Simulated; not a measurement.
# λ, α²F and ρ(T) of HfB2 (P6/mmm), part 2 of 3

Question: is the lattice of HfB2 (P6/mmm) stable, and if so, what are its coupling constant and resistivity?

DFT PBE, scalar-relativistic, plane waves, PAW; PAW set soft_1.

So far. Step 2 (Relaxing cell and atoms): The largest force is now zero by symmetry and the largest stress component 0.0078 GPa. Step 3 (Relaxing tightly for phonons): The largest force is now zero by symmetry and the largest stress component 0.0018 GPa, small enough for phonons. The relaxed cell has a = 3.144, c = 3.490 Å (conventional setting).

## (4) Resistivity: q 3×3×2, k 9×9×6, scattering 12×12×12

Phonons, couplings and the Boltzmann equation in one run.

input.yaml reads:

```yaml
crystal:
  lattice:
    - [3.1439123144, 0.0, 0.0]
    - [-1.5719561572, 2.7227079315, 0.0]
    - [0.0, 0.0, 3.4899586395]
  atoms:
    - { symbol: Hf, position: [0.0, 0.0, 0.0] }
    - { symbol: B, position: [0.3333333333, 0.6666666667, 0.5] }
    - { symbol: B, position: [0.6666666667, 0.3333333333, 0.5] }
kpoints:
  mp_grid: { grid: [9, 9, 6] }
hamiltonian:
  xc: pbe
  pseudopotentials: { kind: paw, paw: { folder: soft_1 } }
scf:
  occupations: { method: methfessel_paxton, width: 0.2 }
output:
  eigenvalues: true
phonons:
  method: dfpt
  qmesh: [3, 3, 2]
  temperatures: { t_max: 1000, t_step: 50 }
  qpath:
    path:
      - [[0.0, 0.0, 0.0], [0.5, 0.0, 0.0], [0.33333333, 0.33333333, 0.0], [0.0, 0.0, 0.0], [0.0, 0.0, 0.5], [0.5, 0.0, 0.5], [0.33333333, 0.33333333, 0.5], [0.0, 0.0, 0.5]]
      - [[0.5, 0.0, 0.5], [0.5, 0.0, 0.0]]
    npoints: 6
  electrical_resistivity:
    mesh: [12, 12, 12]
    temperatures: [20.0, 50.0, 80.0, 100.0, 150.0, 200.0, 273.0, 300.0, 400.0, 500.0, 600.0, 800.0]
  superconductivity: { mesh: [12, 12, 12] }
```

On the command line:

```bash
$ dft run input.yaml --threads 16 --pin off --max-ram 92160MiB --backend cuda --events-out ev --progress --plain --runs-dir out --max-vram 78GiB
```

Numbers of over 12 decimals in the logs are rounded to 6 here.

What it wrote:

```text
Warning: phonons: the dynamical matrix that this run interpolates holds no multipole term above the dipole-dipole one, and a site of this crystal is no centre of inversion, so its interpolated transverse optical and acoustic branches and sound speeds can stay off near Gamma, and the density of states and the thermodynamics with them. What a run solves at a wave vector of phonons.qpoints, Gamma apart, where the deck admits one, is free of this, and under fd what a larger phonons.supercell samples
[...]
Crystal: 3 atoms, lattice volume = 29.874 Å³
Basis set: ecut = 420 eV, 563 PW (Γ), exchange–correlation on 48×48×48 points (8 copies of the dense FFT grid, shifted against one another)
Bands: 20, of which v1, the nominal top of the filled ones, is band 16 counted from 1 (15 counted from 0)
Symmetry: 24 space group operations
k-points: 48 of 486
[...]
SCF iter   1: F=—  HF=-16037.735286 eV  |F-HF|=—  |Δ(HF+E_count)|=         —  Δρ=6.69e-2  dr2=2.16e0  ethr=3.10e-3  ⟨swp⟩=3.5  Hψ=3838  notcnv=0
[...]
SCF iter   2: F=—  HF=-16037.253231 eV  |F-HF|=—  |Δ(HF+E_count)|=   4.82e-1  S|Δr|=    0.00e0  Δρ=3.55e-2  dr2=6.18e-1  ethr=3.10e-3  ⟨swp⟩=3.0  Hψ=2036  notcnv=0
[...]
SCF iter  10: F=-16037.051888 eV  HF=-16037.051888 eV  |F-HF|=5.46e-12  |Δ(HF+E_count)|=  1.82e-12  S|Δr|=    0.00e0  Δρ=2.18e-8  dr2=4.83e-14  ethr=1.00e-12  ⟨swp⟩=6.8  Hψ=5796  notcnv=0
SCF 1 converged in 10 iterations: F = -16037.051888 eV  dr2 = 4.83e-14
[...]
SCF iter   1: F=—  HF=-16037.051867 eV  |F-HF|=—  |Δ(HF+E_count)|=         —  Δρ=9.44e-8  dr2=7.60e-13  ethr=2.94e-9  ⟨swp⟩=4.3  Hψ=7457  notcnv=0
eigensolver tolerance schedule: the retry pair's looser diagonalisation over-reported the residual by 1235811.64 of it (diagonalisation noise at an unbounded share of the residual, at the tolerance the schedule requests for it); recorded, not acted on — ethr = c·dr2/N_el stays at c = 1.0e-1
[...]
SCF iter   2: F=-16037.051888 eV  HF=-16037.051888 eV  |F-HF|=5.46e-12  |Δ(HF+E_count)|=   2.12e-5  S|Δr|=    0.00e0  Δρ=5.10e-8  dr2=5.86e-13  ethr=1.00e-12  ⟨swp⟩=7.9  Hψ=5468  notcnv=0
SCF 2 converged in 2 iterations: F = -16037.051888 eV  dr2 = 5.86e-13
phonons: the bands overlap, so this run is a metal and interpolates without the dipole-dipole term. If the crystal is really an insulator or semiconductor, its LO-TO splitting is missing
[...]
NSCF: frozen V_eff on 48 k-points, pencils in batches of 32, up to order 80
[...]
NSCF: frozen V_eff on 48 k-points
[...]
SCF 3 converged in 10 iterations: F = -16037.051888 eV  dr2 = 4.81e-14
[...]
SCF converged after 10 iterations
[...]
mean free path at 80 K (of a tensor a third of its trace): 653 nm by what each carries, 556 by the Fermi surface alone
  Hall coefficient in a weak field at 80 K (a third of the trace): -2.043e-9 m³/C (as a tensor it moves by 12.2 % between the two finest meshes); by each state's relaxation time: -1.994e-9 m³/C; by a constant relaxation time: -1.778e-9 m³/C
[...]
the resistivity times a path that all electrons share, by the Fermi surface of the deck's mesh alone (a third of the trace): 2.340e-15 Ω·m²
  not converged in the mesh (λ; λ_tr; the resistivity at 20 K by 82.38 %; the resistivity at 50 K by 29.76 %; the resistivity at 80 K by 23.30 %; the resistivity at 100 K by 21.72 %; the resistivity at 150 K by 19.99 %; the resistivity at 200 K by 18.86 %; the resistivity at 273 K by 17.49 %; the resistivity at 300 K by 17.08 %; the resistivity at 400 K by 15.89 %; the resistivity at 500 K by 15.05 %; the resistivity [...]
  vibrations of 18 cells: unjudged by the run; compare a larger repeat
  the changes of the potential over all sites missed a rigid shift's by 0.00 % (the site terms' by 0.02 %)
  between the force constants' wavevectors the phonons are obtained by Fourier interpolation alone: along a vector of fewer than three repeats the shortest translation of the supercell is 6.980 Å, and under 7.500 Å the phonon self-energy is left out by default: enlarge phonons.supercell (under dfpt, phonons.qmesh)
--- Superconductivity: potentials and phonons of a 3×3×2 supercell ---
           mesh         λ    ħω_log (meV)  μ* declared at (meV)
       12×12×12    0.1227          38.162               55.393
          6×6×6    0.1144          40.615               57.261
          3×3×3    0.1287          42.597               66.756
  λ by the species' shares of the modes' patterns: Hf 0.0628, B 0.0599
  with the Fermi level up to 100.0 meV (the hardest mode) off, states and modes as they are: density of states 0.1097 to 0.1378 /eV of one spin and cell, λ 0.1021 to 0.1346
  transition temperature on the deck's mesh (K), isotropic and anisotropic, restricted to the Fermi surface (FSR) and over the full bandwidth (FBW), and the last with the density of states resolved in a narrower window:
        μ*   McMillan   Allen–Dynes      iso. FSR      iso. FBW    aniso. FSR    aniso. FBW  narrow window
      0.08      0.000         0.000    none_found    none_found    none_found    none_found     none_found
      0.10      0.000         0.000    none_found    none_found    none_found    none_found     none_found
      0.12          -             -    none_found    none_found    none_found    none_found     none_found
      0.13          -             -    none_found    none_found    none_found    none_found     none_found
      0.14          -             -    none_found    none_found    none_found    none_found     none_found
      0.16          -             -    none_found    none_found    none_found    none_found     none_found
      0.20          -             -    none_found    none_found    none_found    none_found     none_found
  none_found: no transition down to 0.1 K
  isotope coefficients −∂ln Tc/∂ln M under μ* = 0.13, the force constants as they are, of the isotropic transitions restricted to the Fermi surface and over the full bandwidth: Hf - and -, B - and -
  not converged in the mesh (λ): between neighbouring meshes, the two finest first, λ moves by 6.77 % and 12.49 % and the anisotropic transition temperature over the full bandwidth at μ* = 0.13 by nothing (neither mesh has one) and nothing (neither mesh has one); converged means that the two finest part by at most 2.00 % and 5.00 %
  vibrations of 18 cells: unjudged by the run; compare a larger repeat
[...]
```

Wall time 13 s (1 × NVIDIA GB200 with 16 threads of Arm Neoverse V2, shared host); peak memory 1.3 GiB.

Reading the cycles: dr2 is the Hartree energy of the density residual (eV), the measure of convergence; HF is the Harris–Foulkes estimate of the energy, which meets the free energy F at convergence.

Numbers from this step:

| Property | Result |
| --- | --- |
| zero-point energy | 0.2613 eV/cell |
| share of imaginary modes in the plain interpolation between solved wavevectors | 0 |
| highest frequency, solved or plainly interpolated | 806.3 cm⁻¹ |
| Debye temperature (second moment) | 973 K |
| resistivity at 300 K | 5.404 μΩ cm, mean of the axes |
| coupling constant λ | 0.1227 |
| density of states at the Fermi level | 0.1284 states/eV a spin and cell |
| log mean phonon energy ħω_log | 38.16 meV |
| transport coupling constant λ_tr | 0.1247, 0.1247, 0.1361 (xx, yy, zz) |
| Drude plasma energy | 4.49, 4.49, 4.516 eV (xx, yy, zz) |
| resistivity times mean free path | 23.51, 23.51, 23.17 × 10⁻¹⁶ Ω m² (xx, yy, zz) |
| second-moment phonon energy ħω₂ | 55.39 meV |

The Eliashberg function α²F has structure finer than the step of the table below, so its rows give means over 5 meV, whole bins alone (the curve runs from 0.39 to 99.6 meV). Peaks (meV: height): α²F 21.5: 0.184, 67.6: 0.167, 82.4: 0.0553, 94.1: 0.115, 98.8: 0.149; α²F tr 21.5: 0.198, 67.6: 0.197, 82.4: 0.0656, 94.1: 0.130, 98.8: 0.126.

Table of Eliashberg function α²F by phonon energy; means over each step:

| phonon energy (meV) | α²F | α²F tr |
| --- | --- | --- |
| 5 | 1.4e-4 | 1.2e-4 |
| 10 | 0.00136 | 0.00104 |
| 15 | 0.00717 | 0.00680 |
| 20 | 0.0946 | 0.0991 |
| 25 | 0.0266 | 0.0270 |
| 30 | 0 | 0 |
| 35 | 0 | 0 |
| 40 | 0 | 0 |
| 45 | 0 | 0 |
| 50 | 1.4e-4 | 6.6e-5 |
| 55 | 0.00605 | 0.00492 |
| 60 | 0.0184 | 0.0197 |
| 65 | 0.106 | 0.113 |
| 70 | 0.0997 | 0.110 |
| 75 | 0.0367 | 0.0372 |
| 80 | 0.0230 | 0.0261 |
| 85 | 0.0194 | 0.0215 |
| 90 | 0.0269 | 0.0322 |
| 95 | 0.0699 | 0.0773 |

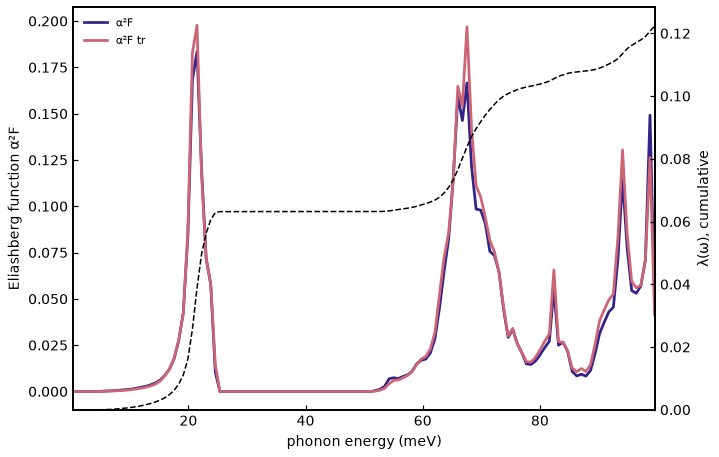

Eliashberg function α²F against phonon energy. The dashed line is the running λ.

By its own test the run is not converged in the mesh. λ = 0.123 and 5.40 μΩ cm at 300 K. The run's own test puts 17 % between its two finest meshes on the component of the resistivity at 300 K that moves most, so it is not converged.

## (5) Electron–phonon run: q 3×3×3, k 12×12×9, scattering 18×18×12

The next rung changes the q mesh, which sets the reach of the force constants and couplings; the k mesh of the density and its response; the scattering mesh, which samples the Fermi surface; the phonon self-energy between the q points, now taken in.

input.yaml: that of step 4 with these lines changed.

```diff
@@ -10,3 +10,3 @@
 kpoints:
-  mp_grid: { grid: [9, 9, 6] }
+  mp_grid: { grid: [12, 12, 9] }
 hamiltonian:
@@ -20,3 +20,3 @@
   method: dfpt
-  qmesh: [3, 3, 2]
+  qmesh: [3, 3, 3]
   temperatures: { t_max: 1000, t_step: 50 }
@@ -28,4 +28,4 @@
   electrical_resistivity:
-    mesh: [12, 12, 12]
+    mesh: [18, 18, 12]
     temperatures: [20.0, 50.0, 80.0, 100.0, 150.0, 200.0, 273.0, 300.0, 400.0, 500.0, 600.0, 800.0]
-  superconductivity: { mesh: [12, 12, 12] }
+  superconductivity: { mesh: [18, 18, 12] }
```

What it wrote:

```text
[...]
Crystal: 3 atoms, lattice volume = 29.874 Å³
Basis set: ecut = 420 eV, 563 PW (Γ), exchange–correlation on 48×48×48 points (8 copies of the dense FFT grid, shifted against one another)
Bands: 20, of which v1, the nominal top of the filled ones, is band 16 counted from 1 (15 counted from 0)
Symmetry: 24 space group operations
k-points: 95 of 1296
[...]
0.13          -             -    none_found    none_found    none_found    none_found     none_found
      0.14          -             -    none_found    none_found    none_found    none_found     none_found
      0.16          -             -    none_found    none_found    none_found    none_found     none_found
      0.20          -             -    none_found    none_found    none_found    none_found     none_found
  none_found: no transition down to 0.1 K
[...]
vibrations of 27 cells: unjudged by the run; compare a larger repeat
[...]
[key lines of the parts left out:]
SCF converged after 10 iterations
```

The job ended after 32 s (1 × NVIDIA GB200 with 16 threads; peak memory 5.6 GiB; 3.4 min of CPU time).

This step gave:

* zero-point energy: 0.2626 eV/cell
* highest frequency, solved or plainly interpolated: 811.9 cm⁻¹
* Debye temperature (second moment): 978 K
* resistivity at 300 K: 5.027 μΩ cm, mean of the axes
* coupling constant λ: 0.1168
* density of states at the Fermi level: 0.1228 states/eV a spin and cell
* log mean phonon energy ħω_log: 38.37 meV
* transport coupling constant λ_tr: 0.1171, 0.1171, 0.1288 (xx, yy, zz)
* Drude plasma energy: 4.655, 4.655, 4.339 eV (xx, yy, zz)
* resistivity times mean free path: 22.76, 22.76, 25.39 × 10⁻¹⁶ Ω m² (xx, yy, zz)
* second-moment phonon energy ħω₂: 55.47 meV

The Eliashberg function α²F has structure finer than the step of the table below, so its rows give means over 5 meV, whole bins alone (the curve runs from 0.395 to 101 meV). Peaks (meV: height): α²F 20.9: 0.165, 67.6: 0.197, 94.4: 0.104; α²F tr 20.9: 0.183, 67.6: 0.213, 94.4: 0.116.

Eliashberg function α²F against phonon energy; means over each step:

| phonon energy (meV) | α²F | α²F tr |
| --- | --- | --- |
| 5 | 2.0e-4 | 1.3e-4 |
| 10 | 0.00114 | 8.6e-4 |
| 15 | 0.00700 | 0.00680 |
| 20 | 0.0825 | 0.0858 |
| 25 | 0.0332 | 0.0338 |
| 30 | 0 | 0 |
| 35 | 0 | 0 |
| 40 | 0 | 0 |
| 45 | 0 | 0 |
| 50 | 7.6e-5 | 4.5e-5 |
| 55 | 0.00416 | 0.00306 |
| 60 | 0.0156 | 0.0161 |
| 65 | 0.0892 | 0.0939 |
| 70 | 0.113 | 0.120 |
| 75 | 0.0426 | 0.0407 |
| 80 | 0.0194 | 0.0216 |
| 85 | 0.0190 | 0.0215 |
| 90 | 0.0223 | 0.0266 |
| 95 | 0.0660 | 0.0736 |

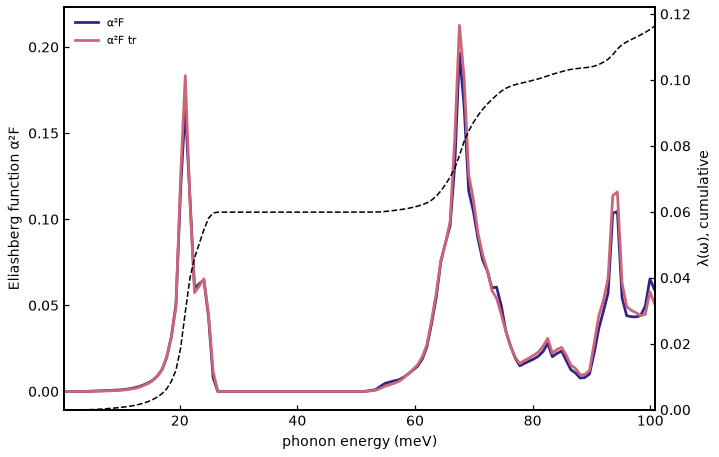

Eliashberg function α²F against phonon energy. The dashed line is the running λ.

By its own test the run is not converged in the mesh. λ = 0.117 and 5.03 μΩ cm at 300 K, against 0.123 and 5.40 in the run with q 3×3×2, k 9×9×6, scattering 12×12×12 (-4.8 % and -7.0 %). The run's own test puts 74 % between its two finest meshes on the component of the resistivity at 300 K that moves most, more than that change. By the run's own test λ moves by 8 % between its two finest scattering meshes.

## (6) Resistivity: q 6×6×4, k 12×12×12, scattering 24×24×16

The next rung changes the q mesh, which sets the reach of the force constants and couplings; the k mesh of the density and its response; the scattering mesh, which samples the Fermi surface.

input.yaml: that of step 5 with these lines changed.

```diff
@@ -10,3 +10,3 @@
 kpoints:
-  mp_grid: { grid: [12, 12, 9] }
+  mp_grid: { grid: [12, 12, 12] }
 hamiltonian:
@@ -20,3 +20,3 @@
   method: dfpt
-  qmesh: [3, 3, 3]
+  qmesh: [6, 6, 4]
   temperatures: { t_max: 1000, t_step: 50 }
@@ -28,4 +28,4 @@
   electrical_resistivity:
-    mesh: [18, 18, 12]
+    mesh: [24, 24, 16]
     temperatures: [20.0, 50.0, 80.0, 100.0, 150.0, 200.0, 273.0, 300.0, 400.0, 500.0, 600.0, 800.0]
-  superconductivity: { mesh: [18, 18, 12] }
+  superconductivity: { mesh: [24, 24, 16] }
```

What it wrote:

```text
[...]
Crystal: 3 atoms, lattice volume = 29.874 Å³
Basis set: ecut = 420 eV, 563 PW (Γ), exchange–correlation on 48×48×48 points (8 copies of the dense FFT grid, shifted against one another)
Bands: 20, of which v1, the nominal top of the filled ones, is band 16 counted from 1 (15 counted from 0)
Symmetry: 24 space group operations
k-points: 133 of 1728
[...]
0.13          -             -    none_found    none_found    none_found    none_found     none_found
      0.14          -             -    none_found    none_found    none_found    none_found     none_found
      0.16          -             -    none_found    none_found    none_found    none_found     none_found
      0.20          -             -    none_found    none_found    none_found    none_found     none_found
  none_found: no transition down to 0.1 K
[...]
vibrations of 144 cells: unjudged by the run; compare a larger repeat
[...]
[key lines of the parts left out:]
SCF converged after 10 iterations
```

Run time: 3.2 min. Hardware: 1 × NVIDIA GB200 with 16 threads; peak memory 20 GiB; 12 min of CPU time.

Numbers from this step:

| Property | Result |
| --- | --- |
| zero-point energy | 0.2628 eV/cell |
| highest frequency, solved or plainly interpolated | 818.1 cm⁻¹ |
| resistivity at 300 K | 5.011 μΩ cm, mean of the axes |
| coupling constant λ | 0.1251 |
| density of states at the Fermi level | 0.1317 states/eV a spin and cell |
| transport coupling constant λ_tr | 0.1232, 0.1232, 0.137 (xx, yy, zz) |
| Drude plasma energy | 4.803, 4.803, 4.483 eV (xx, yy, zz) |
| resistivity times mean free path | 21.09, 21.09, 24.23 × 10⁻¹⁶ Ω m² (xx, yy, zz) |
| second-moment phonon energy ħω₂ | 55.34 meV |

Phonon-limited, linearised Boltzmann equation on a 24x24x16 mesh. Table of resistivity by temperature; values in μΩ cm:

```
temperature (K)  along x  along z
             20   6.7e-4   7.4e-4
             50   0.0698   0.0819
             80    0.360    0.443
            100    0.627    0.779
            150     1.41     1.77
            200     2.35     2.98
            273     3.95     5.06
            300     4.58     5.87
            400     6.98     8.94
            500     9.37       12
            600     11.7     15.0
            800     16.3     21.0
```

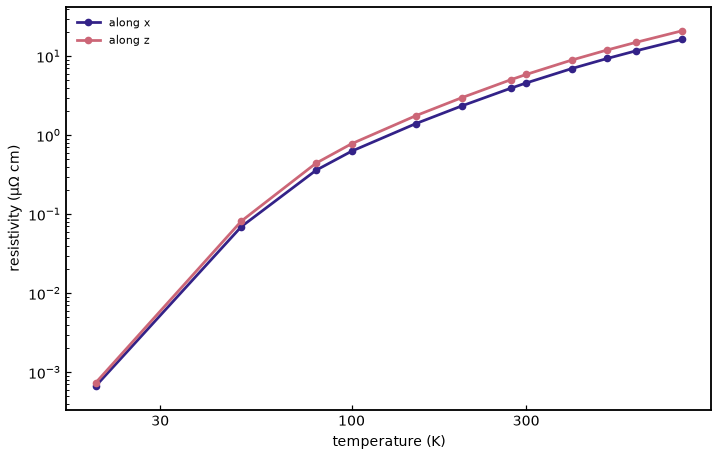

Resistivity against temperature.

By its own test the run is not converged in the mesh. λ = 0.125 and 5.01 μΩ cm at 300 K, against 0.117 and 5.03 in the run with q 3×3×3, k 12×12×9, scattering 18×18×12 (+7.1 % and -0.3 %). By the run's own test λ moves by 15 % between its two finest scattering meshes.

## (7) Coupling and resistivity: q 6×6×4, k 18×18×16, scattering 30×30×20

The next rung changes the k mesh of the density and its response; the scattering mesh, which samples the Fermi surface.

input.yaml: that of step 6 with these lines changed.

```diff
@@ -10,3 +10,3 @@
 kpoints:
-  mp_grid: { grid: [12, 12, 12] }
+  mp_grid: { grid: [18, 18, 16] }
 hamiltonian:
@@ -28,4 +28,4 @@
   electrical_resistivity:
-    mesh: [24, 24, 16]
+    mesh: [30, 30, 20]
     temperatures: [20.0, 50.0, 80.0, 100.0, 150.0, 200.0, 273.0, 300.0, 400.0, 500.0, 600.0, 800.0]
-  superconductivity: { mesh: [24, 24, 16] }
+  superconductivity: { mesh: [30, 30, 20] }
```

What it wrote:

```text
[...]
Crystal: 3 atoms, lattice volume = 29.874 Å³
Basis set: ecut = 420 eV, 563 PW (Γ), exchange–correlation on 48×48×48 points (8 copies of the dense FFT grid, shifted against one another)
Bands: 20, of which v1, the nominal top of the filled ones, is band 16 counted from 1 (15 counted from 0)
Symmetry: 24 space group operations
k-points: 333 of 5184
[...]
0.13          -             -    none_found    none_found    none_found    none_found     none_found
      0.14          -             -    none_found    none_found    none_found    none_found     none_found
      0.16          -             -    none_found    none_found    none_found    none_found     none_found
      0.20          -             -    none_found    none_found    none_found    none_found     none_found
  none_found: no transition down to 0.1 K
[...]
vibrations of 144 cells: unjudged by the run; compare a larger repeat
[...]
[key lines of the parts left out:]
SCF converged after 10 iterations
```

The job ended after 4.4 min (1 × NVIDIA GB200 with 16 threads; peak memory 18 GiB).

This step gave:

```
zero-point energy                                 : 0.2625 eV/cell
highest frequency, solved or plainly interpolated : 817.1 cm⁻¹
Debye temperature (second moment)                 : 977 K
resistivity at 300 K                              : 5.094 μΩ cm, mean of the axes
coupling constant λ                               : 0.1292
density of states at the Fermi level              : 0.1362 states/eV a spin and cell
log mean phonon energy ħω_log                     : 38.55 meV
transport coupling constant λ_tr                  : 0.1273, 0.1273, 0.1415 (xx, yy, zz)
Drude plasma energy                               : 4.775, 4.775, 4.588 eV (xx, yy, zz)
resistivity times mean free path                  : 21.08, 21.08, 22.77 × 10⁻¹⁶ Ω m² (xx, yy, zz)
second-moment phonon energy ħω₂                   : 55.52 meV
```

By its own test the run is not converged in the mesh. λ = 0.129 and 5.09 μΩ cm at 300 K, against 0.125 and 5.01 in the run with q 6×6×4, k 12×12×12, scattering 24×24×16 (+3.3 % and +1.7 %). The run's own test puts 15 % between its two finest meshes on the component of the resistivity at 300 K that moves most, more than that change. By the run's own test λ moves by 17 % between its two finest scattering meshes.

[end of part 2 of 3]

[Logs are printed without paths, hosts, clocks, repeated set-up lines and the standing remarks that a program may print on its own settings, such as how far it seeks lower states.]

[Hosts, paths, dates, database ids (printed as entryN), source tags and the programs' standing remarks are cut or masked in the printed files.]
